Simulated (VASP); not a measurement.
# Vibrational modes of ZrSe₂

ZrSe₂ in the trigonal space group P3̄m1, with a = 3.800 Å and c = 6.869 Å. The arrows show how the atoms move in three of the vibrations at the zone centre; half a period later all arrows turn round. Modes computed with PBE in VASP, at the computed lattice constants.

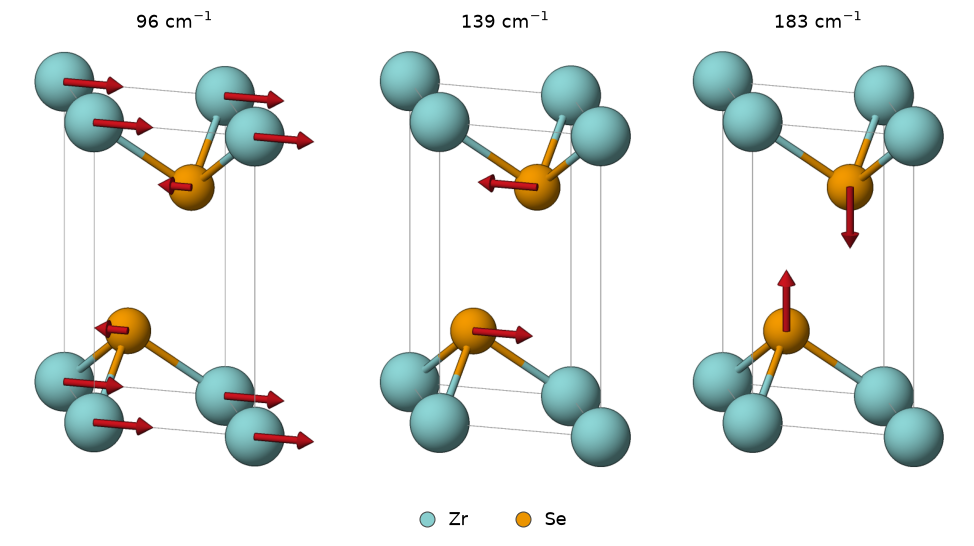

The mode at 96 cm⁻¹ is twofold, so the motion can also point elsewhere; in it Zr has 64 % of the kinetic energy. The mode at 139 cm⁻¹ is twofold, so the motion can also point elsewhere; in it only Se atoms move. It absorbs no infrared light. The mode at 183 cm⁻¹: the Zr atom stays at rest and the Se atoms move. It absorbs no infrared light. The electric field that a polar vibration sets up near the zone centre splits off a longitudinal mode at a higher frequency, which isn't drawn here.

Its layers are held together partly by dispersion forces, which PBE leaves out, so spacings and soft modes between them are uncertain.

The run (VASP, DFPT phonons and dielectric response, PBE, ZrSe2, 3 atoms, k-mesh 10×10×6, cutoff 450 eV) took 19 min on 4 MPI ranks of AMD EPYC 7R43 (Zen 3), shared host.
